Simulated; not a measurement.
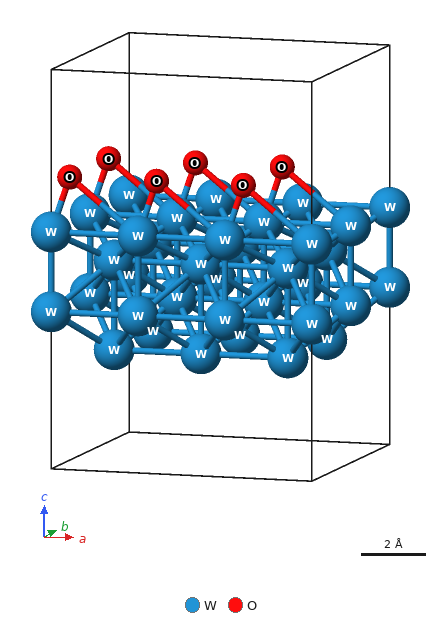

Fig. 1: The starting structure (ball-and-stick view of the 3 × 2 repeat of the cell, with the vacuum cut short, seen slightly off an axis). An atom can appear more than once, as a periodic image.

W4O: geometry relaxation (part 1 of 2)

W4O (slab, 5 atoms in the cell), computed with DFT PBE, scalar-relativistic, plane waves, PAW, PAW set soft_1, no spin polarisation.

The structure derives from an entry of the Crystallography Open Database. The input holds or restrains some coordinates. Forces given for the steps count only the free coordinates.

Input file
```yaml
crystal:
  lattice:
    - [2.8547213223, 0.0, 0.0]
    - [0.0, 4.0371856107, 0.0]
    - [0.0, 0.0, 19.4570327473]
  atoms:
    - { symbol: W, position: [0.5, 0.5, 0.2055811928] }
    - { symbol: W, position: [0.0, 0.0, 0.2789408195] }
    - { symbol: W, position: [0.5, 0.5, 0.351392669] }
    - { symbol: W, position: [0.0, 0.0, 0.4089540708] }
    - { symbol: O, position: [0.1666666667, 0.1, 0.4963260777] }
basis:
  ecutwfc: 420
kpoints:
  mp_grid: { grid: [9, 7, 1] }
hamiltonian:
  xc: pbe
  pseudopotentials: { kind: paw, paw: { folder: soft_1 } }
scf:
  occupations: { method: gaussian, width: 0.1 }
output:
  forces: true
  eigenvalues: true
  write_density: true
  write_potential: true
  elf: true
  volumetric_format: npy
relax:
  adjacent_minimum: "off"
  f_tol: 0.025
  max_steps: 16
  constraints: [{ sites: [0, 1, 2, 3] }, { sites: [4], fix: xy }]
efield:
  axis: 3
  dipole_correction: true
  ramp_width: 0.04
```

Run as:
```bash
dft run input.yaml --threads 2 --pin off --max-ram 6144MiB --backend cpu --events-out ev --progress --plain --runs-dir out
```

What the program printed
```
Engine: dft, aarch64-unknown-linux-gnu
Pseudopotentials: kind: paw
Pseudopotential: W, paw, valence charge 14, recommended cutoff 420 eV (normal), [file]
Pseudopotential: O, paw, valence charge 6, recommended cutoff 420 eV (normal), [file]
Functional definition: PBE
  parameter kappa = 0.804
  parameter beta = 0.06672455060314922
  exchange = pbe_x(kappa = kappa, mu = beta*pi^2/3)
  correlation = pbe_c(beta = beta)
Crystal: 5 atoms, lattice volume = 224.243 Å³
Basis set: ecut = 420 eV, 4409 PW (Γ), exchange–correlation on 40×54×270 points (8 copies of the dense FFT grid, shifted against one another)
Bands: 38, of which v1, the nominal top of the filled ones, is band 31 counted from 1 (30 counted from 0)
Symmetry: 1 space group operations
Space group: P1 (ITA 1), of the structure as read, at distance tolerance 6.1e-5 Å
k-points: 32 of 63 (time reversal used)
Non-local potential: W, projectors of the file, l = 0: 3, l = 1: 2, l = 2: 2, l = 3: 1
Non-local potential: O, projectors of the file, l = 0: 2, l = 1: 2, l = 2: 1
PAW form: soft (Blöchl's): semilocal exchange-correlation on the pseudo side does not see the compensation charge
PAW one-centre angular grid: W, 590 points (default); XC on 64 Gauss nodes
PAW one-centre angular grid: O, 110 points (default); XC on 64 Gauss nodes
Initial density: superposition of atomic densities (neutral atoms: chi_scale 0, normalization atom)
Initial wavefunctions: pseudopotential atomic-orbital guess
Functional: x = pbe(κ = 0.804, μ = 0.2195149727645171), c = pbe(β = 0.06672455060314922)
SCF iter   1: F=—  HF=-42108.962923 eV  |F-HF|=—  |Δ(HF+E_count)|=         —  Δρ=6.97e-2  dr2=4.80e1  ethr=3.10e-3  p=-0.000 e·Å  D=-4.66e-7 V/Å  ΔV_dip=0.00 eV  dr2_dipole=1.68e1  V_vac-E_F(+/−)=7.37/7.37 eV  ⟨swp⟩=8.5  Hψ=6065  notcnv=0
efield: sawtooth ramp at fractional position 0.8310 (placed from the atoms, in the widest stretch of the axis that holds none; the zero of the levels goes with the place), width 0.0400; the density the first Hamiltonian is built on has a dipole p = -0.000 e·Å; the dipole correction subtracts the counter field D = -4.66e-7 V/Å, which shifts the + side's vacuum level by +0.00 eV against the − side's; the planar-averaged density in the ramp window peaks in size at 8.0e-7 e/Å³
preconditioner: auto → LDOS  [metal: Δε(μ)=0.016 eV  Ē_g=6.255 eV  σ=0.100 eV  W_gap=0.09  n_scr=32 (ndim 8)  ℏωp=13.6 eV  f_vac=0.565  D(μ)=3.34/eV (n_scr^D=16)  β→1.0]
SCF iter   2: F=—  HF=-42118.982126 eV  |F-HF|=—  |Δ(HF+E_count)|=    1.00e1  Δρ=1.41e-1  dr2=3.99e2  ethr=3.10e-3  p=-0.688 e·Å  D=-5.55e-1 V/Å  ΔV_dip=10.80 eV  dr2_dipole=2.39e2  V_vac-E_F(+/−)=9.11/-1.69 eV  ⟨swp⟩=10.8  Hψ=6016  notcnv=0  defer=70  recentre
SCF iter   3: F=—  HF=-42105.913793 eV  |F-HF|=—  |Δ(HF+E_count)|=    1.31e1  Δρ=3.96e-2  dr2=1.85e1  ethr=3.10e-3  p=-0.091 e·Å  D=-7.33e-2 V/Å  ΔV_dip=1.43 eV  dr2_dipole=7.76e0  V_vac-E_F(+/−)=7.39/5.97 eV  ⟨swp⟩=7.8  Hψ=5063  notcnv=0  defer=46
SCF iter   4: F=—  HF=-42104.854412 eV  |F-HF|=—  |Δ(HF+E_count)|=    1.06e0  Δρ=9.80e-3  dr2=5.27e-1  ethr=3.10e-3  p=-0.022 e·Å  D=-1.76e-2 V/Å  ΔV_dip=0.34 eV  dr2_dipole=1.49e-2  V_vac-E_F(+/−)=7.85/7.49 eV  ⟨swp⟩=4.1  Hψ=2355  notcnv=0  defer=56
SCF iter   5: F=—  HF=-42104.750172 eV  |F-HF|=—  |Δ(HF+E_count)|=   1.04e-1  Δρ=7.15e-3  dr2=5.89e-1  ethr=8.49e-4  p=-0.147 e·Å  D=-1.18e-1 V/Å  ΔV_dip=2.31 eV  dr2_dipole=5.24e-2  V_vac-E_F(+/−)=7.84/5.53 eV  ⟨swp⟩=3.7  Hψ=1965  notcnv=0  defer=52
SCF iter   6: F=—  HF=-42104.764707 eV  |F-HF|=—  |Δ(HF+E_count)|=   1.45e-2  Δρ=6.49e-3  dr2=4.36e-1  ethr=8.49e-4  p=-0.362 e·Å  D=-2.92e-1 V/Å  ΔV_dip=5.68 eV  dr2_dipole=2.84e-2  V_vac-E_F(+/−)=7.79/2.12 eV  ⟨swp⟩=3.4  Hψ=1743  notcnv=0  defer=52
SCF iter   7: F=—  HF=-42104.721716 eV  |F-HF|=—  |Δ(HF+E_count)|=   4.30e-2  Δρ=1.91e-3  dr2=3.31e-2  ethr=7.03e-4  p=-0.286 e·Å  D=-2.31e-1 V/Å  ΔV_dip=4.49 eV  dr2_dipole=6.71e-4  V_vac-E_F(+/−)=7.82/3.34 eV  ⟨swp⟩=2.1  Hψ=1492  notcnv=0  defer=50
SCF iter   8: F=—  HF=-42104.718342 eV  |F-HF|=—  |Δ(HF+E_count)|=   3.37e-3  Δρ=4.65e-4  dr2=9.50e-4  ethr=5.33e-5  p=-0.249 e·Å  D=-2.01e-1 V/Å  ΔV_dip=3.91 eV  dr2_dipole=2.54e-6  V_vac-E_F(+/−)=7.83/3.92 eV  ⟨swp⟩=2.2  Hψ=1604  notcnv=0  defer=50
SCF iter   9: F=—  HF=-42104.718849 eV  |F-HF|=—  |Δ(HF+E_count)|=   5.07e-4  Δρ=1.09e-4  dr2=5.49e-5  ethr=1.53e-6  p=-0.239 e·Å  D=-1.93e-1 V/Å  ΔV_dip=3.75 eV  dr2_dipole=1.77e-9  V_vac-E_F(+/−)=7.83/4.08 eV  ⟨swp⟩=2.9  Hψ=1800  notcnv=0  defer=49
SCF iter  10: F=—  HF=-42104.718913 eV  |F-HF|=—  |Δ(HF+E_count)|=   6.39e-5  Δρ=4.42e-5  dr2=1.96e-5  ethr=2.52e-8  p=-0.238 e·Å  D=-1.92e-1 V/Å  ΔV_dip=3.73 eV  dr2_dipole=2.71e-6  V_vac-E_F(+/−)=7.83/4.10 eV  ⟨swp⟩=27.6  Hψ=15886  notcnv=0
SCF iter  11: F=-42104.718912 eV  HF=-42104.718913 eV  |F-HF|=1.99e-7  |Δ(HF+E_count)|=   2.27e-7  Δρ=1.42e-5  dr2=9.37e-7  ethr=2.52e-8  p=-0.238 e·Å  D=-1.92e-1 V/Å  ΔV_dip=3.73 eV  dr2_dipole=2.32e-8  V_vac-E_F(+/−)=7.83/4.10 eV  ⟨swp⟩=14.2  Hψ=11342  notcnv=0
SCF 1 converged in 11 iterations: F = -42104.718912 eV  dr2 = 9.37e-7
  greatest PAW one-centre occupation: 0.999 electrons in one spin orbital (limit 2), on the W atom at site 3 (counted from 0), in its partial waves of l = 0
relax step   1: F+E_penalty+E_count = -42104.71891245 eV  Δ(F+E_penalty+E_count) = +0.000e0 eV  max|allowed force component| = 2.296e0 eV/Å  Δτ_max = 0.0000 Å  (11 SCF iters, dr2 threshold 1.56e-5 eV, accepted)
Initial density: handed on by an earlier stage of this run
Initial wavefunctions: those handed on with the density
iter 1 solved again at ethr=3.82e-5 eV; its pass at ethr=3.10e-3 eV (dr2=2.37e-2 eV) is discarded
SCF iter   1: F=—  HF=-42104.810758 eV  |F-HF|=—  |Δ(HF+E_count)|=         —  Δρ=3.18e-3  dr2=2.14e-2  ethr=3.82e-5  p=-0.238 e·Å  D=-1.92e-1 V/Å  ΔV_dip=3.73 eV  dr2_dipole=3.84e-3  V_vac-E_F(+/−)=7.83/4.10 eV  ⟨swp⟩=2.0  Hψ=3928  notcnv=0  defer=48
efield: sawtooth ramp at fractional position 0.8310 (handed on by an earlier solve), width 0.0400; the density the first Hamiltonian is built on has a dipole p = -0.238 e·Å; the dipole correction subtracts the counter field D = -1.92e-1 V/Å, which shifts the + side's vacuum level by +3.73 eV against the − side's; the planar-averaged density in the ramp window peaks in size at 4.0e-6 e/Å³
preconditioner: auto → LDOS  [metal: Δε(μ)=0.033 eV  Ē_g=5.430 eV  σ=0.100 eV  W_gap=0.18  n_scr=32 (ndim 8)  ℏωp=13.6 eV  f_vac=0.578  D(μ)=6.28/eV (n_scr^D=40)  β→1.0]
SCF iter   2: F=—  HF=-42104.805005 eV  |F-HF|=—  |Δ(HF+E_count)|=   5.75e-3  Δρ=1.28e-3  dr2=4.28e-3  ethr=3.45e-5  p=-0.215 e·Å  D=-1.74e-1 V/Å  ΔV_dip=3.38 eV  dr2_dipole=3.85e-5  V_vac-E_F(+/−)=7.48/4.10 eV  ⟨swp⟩=3.3  Hψ=2343  notcnv=0  defer=48
SCF iter   3: F=—  HF=-42104.803937 eV  |F-HF|=—  |Δ(HF+E_count)|=   1.07e-3  Δρ=3.59e-4  dr2=3.91e-4  ethr=6.90e-6  p=-0.220 e·Å  D=-1.77e-1 V/Å  ΔV_dip=3.45 eV  dr2_dipole=3.28e-6  V_vac-E_F(+/−)=7.55/4.10 eV  ⟨swp⟩=2.6  Hψ=2154  notcnv=0  defer=48
SCF iter   4: F=-42104.803840 eV  HF=-42104.803844 eV  |F-HF|=4.72e-6  |Δ(HF+E_count)|=   9.26e-5  Δρ=6.52e-5  dr2=1.56e-5  ethr=1.61e-7  p=-0.219 e·Å  D=-1.77e-1 V/Å  ΔV_dip=3.44 eV  dr2_dipole=8.27e-7  V_vac-E_F(+/−)=7.54/4.10 eV  ⟨swp⟩=20.1  Hψ=14257  notcnv=0
SCF 2 converged in 4 iterations: F = -42104.803840 eV  dr2 = 1.56e-5
relax step   2: F+E_penalty+E_count = -42104.80383953 eV  Δ(F+E_penalty+E_count) = -8.493e-2 eV  max|allowed force component| = 3.496e-1 eV/Å  Δτ_max = 0.0618 Å  (4 SCF iters, dr2 threshold 1.00e-4 eV, accepted)
SCF iter   1: F=—  HF=-42104.805680 eV  |F-HF|=—  |Δ(HF+E_count)|=         —  Δρ=5.53e-4  dr2=9.55e-4  ethr=9.22e-6  p=-0.219 e·Å  D=-1.77e-1 V/Å  ΔV_dip=3.44 eV  dr2_dipole=2.54e-4  V_vac-E_F(+/−)=7.54/4.10 eV  ⟨swp⟩=2.3  Hψ=2611  notcnv=0
efield: sawtooth ramp at fractional position 0.8310 (handed on by an earlier solve), width 0.0400; the density the first Hamiltonian is built on has a dipole p = -0.219 e·Å; the dipole correction subtracts the counter field D = -1.77e-1 V/Å, which shifts the + side's vacuum level by +3.44 eV against the − side's; the planar-averaged density in the ramp window peaks in size at 3.3e-6 e/Å³
preconditioner: auto → LDOS  [metal: Δε(μ)=0.033 eV  Ē_g=5.454 eV  σ=0.100 eV  W_gap=0.18  n_scr=32 (ndim 8)  ℏωp=13.6 eV  f_vac=0.579  D(μ)=6.31/eV (n_scr^D=40)  β→1.0]
SCF iter   2: F=—  HF=-42104.805469 eV  |F-HF|=—  |Δ(HF+E_count)|=   2.11e-4  Δρ=2.52e-4  dr2=1.37e-4  ethr=1.54e-6  p=-0.215 e·Å  D=-1.74e-1 V/Å  ΔV_dip=3.38 eV  dr2_dipole=5.12e-7  V_vac-E_F(+/−)=7.48/4.10 eV  ⟨swp⟩=3.1  Hψ=2263  notcnv=0
SCF iter   3: F=—  HF=-42104.805442 eV  |F-HF|=—  |Δ(HF+E_count)|=   2.66e-5  Δρ=6.02e-5  dr2=1.23e-5  ethr=2.21e-7  p=-0.216 e·Å  D=-1.74e-1 V/Å  ΔV_dip=3.39 eV  dr2_dipole=7.93e-7  V_vac-E_F(+/−)=7.49/4.10 eV  ⟨swp⟩=2.8  Hψ=2232  notcnv=0
SCF iter   4: F=-42104.805441 eV  HF=-42104.805441 eV  |F-HF|=2.99e-7  |Δ(HF+E_count)|=   1.39e-6  Δρ=1.42e-5  dr2=1.03e-6  ethr=1.23e-8  p=-0.216 e·Å  D=-1.74e-1 V/Å  ΔV_dip=3.39 eV  dr2_dipole=8.42e-8  V_vac-E_F(+/−)=7.48/4.10 eV  ⟨swp⟩=18.9  Hψ=12333  notcnv=0
SCF 3 converged in 4 iterations: F = -42104.805441 eV  dr2 = 1.03e-6
  Residual-converged pass: ⟨swp⟩=1.0  Hψ=1344  notcnv=0  max |occ|·‖R‖ = 7.0e-9 eV (tolerance 1.0e-8 eV)  dr2=1.03e-6  dr2_onsite=7.28e-9  max |Δocc| = 1.7e-10
relax step   3: F+E_penalty+E_count = -42104.80544079 eV  Δ(F+E_penalty+E_count) = -1.601e-3 eV  max|allowed force component| = 3.416e-2 eV/Å  Δτ_max = 0.0101 Å  (4 SCF iters, dr2 threshold 7.64e-6 eV, accepted)
SCF iter   1: F=—  HF=-42104.805431 eV  |F-HF|=—  |Δ(HF+E_count)|=         —  Δρ=4.55e-5  dr2=5.56e-6  ethr=1.18e-7  p=-0.216 e·Å  D=-1.74e-1 V/Å  ΔV_dip=3.39 eV  dr2_dipole=1.18e-6  V_vac-E_F(+/−)=7.48/4.10 eV  ⟨swp⟩=2.0  Hψ=2216  notcnv=0
efield: sawtooth ramp at fractional position 0.8310 (handed on by an earlier solve), width 0.0400; the density the first Hamiltonian is built on has a dipole p = -0.216 e·Å; the dipole correction subtracts the counter field D = -1.74e-1 V/Å, which shifts the + side's vacuum level by +3.39 eV against the − side's; the planar-averaged density in the ramp window peaks in size at 3.6e-6 e/Å³
preconditioner: auto → LDOS  [metal: Δε(μ)=0.033 eV  Ē_g=5.454 eV  σ=0.100 eV  W_gap=0.18  n_scr=32 (ndim 8)  ℏωp=13.6 eV  f_vac=0.579  D(μ)=6.34/eV (n_scr^D=42)  β→1.0]
SCF iter   2: F=—  HF=-42104.805457 eV  |F-HF|=—  |Δ(HF+E_count)|=   2.68e-5  Δρ=2.58e-5  dr2=2.22e-6  ethr=8.97e-9  p=-0.216 e·Å  D=-1.74e-1 V/Å  ΔV_dip=3.39 eV  dr2_dipole=1.49e-11  V_vac-E_F(+/−)=7.49/4.10 eV  ⟨swp⟩=3.0  Hψ=2679  notcnv=0
SCF iter   3: F=—  HF=-42104.805457 eV  |F-HF|=—  |Δ(HF+E_count)|=   2.85e-7  Δρ=6.32e-6  dr2=1.40e-7  ethr=3.58e-9  p=-0.216 e·Å  D=-1.74e-1 V/Å  ΔV_dip=3.39 eV  dr2_dipole=2.95e-9  V_vac-E_F(+/−)=7.49/4.10 eV  ⟨swp⟩=2.1  Hψ=2040  notcnv=0
SCF iter   4: F=-42104.805457 eV  HF=-42104.805457 eV  |F-HF|=8.69e-9  |Δ(HF+E_count)|=   7.34e-9  Δρ=8.96e-7  dr2=2.35e-9  ethr=1.61e-10  p=-0.216 e·Å  D=-1.74e-1 V/Å  ΔV_dip=3.39 eV  dr2_dipole=8.35e-10  V_vac-E_F(+/−)=7.49/4.10 eV  ⟨swp⟩=14.3  Hψ=10020  notcnv=0
SCF 4 converged in 4 iterations: F = -42104.805457 eV  dr2 = 2.35e-9
relax step   4: F+E_penalty+E_count = -42104.80545715 eV  Δ(F+E_penalty+E_count) = -1.636e-5 eV  max|allowed force component| = 6.044e-4 eV/Å  Δτ_max = 0.0009 Å  (4 SCF iters, accepted)
```

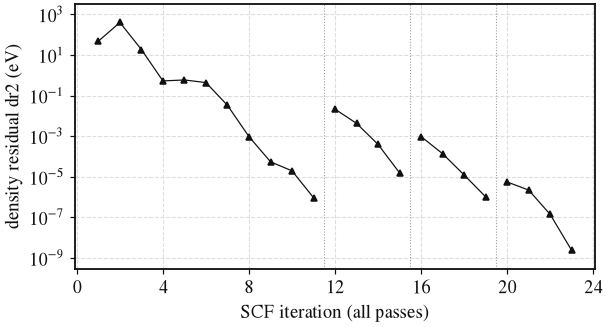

Fig. 2: Convergence of the self-consistent field: density residual dr2 against the SCF iteration. The dotted lines part the SCF passes of the relaxation: geometry steps, rejected trials and re-solves on a re-selected basis. The passes take 11, 4, 4 and 4 iterations.

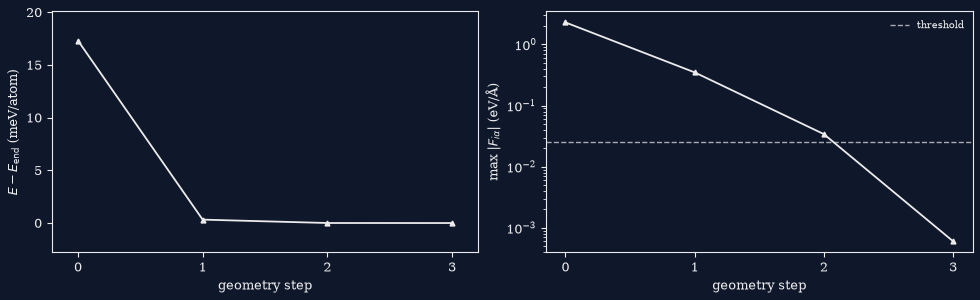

Fig. 3: Progress of the restrained relaxation, step by step (the first geometry is step 0 here and step 1 in the log).

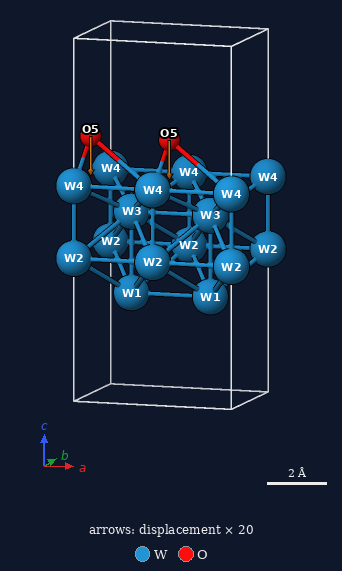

Fig. 4: The starting structure with the displacements as orange arrows, magnified 20 times (ball-and-stick view of the 2 × 1 repeat of the cell, with the vacuum cut short, seen slightly off an axis). Over 3 geometry steps the energy falls by 17.3 meV per atom. The largest force component goes from 2.3 to 0.0006 eV/Å. The largest move is that of O5, 0.071 Å. W stays in place. The cell doesn't change. Distances before and after: W4–O5 1.811 → 1.744 Å. (Atoms are counted from 1 in the order of the input.)

Run time: the PBE relaxation behind this (5 atoms in its input) took 67 s of wall time on 2 threads of Arm Neoverse V1, with a peak memory of 0.53 GiB. The host was shared with other jobs. The program was a development build.
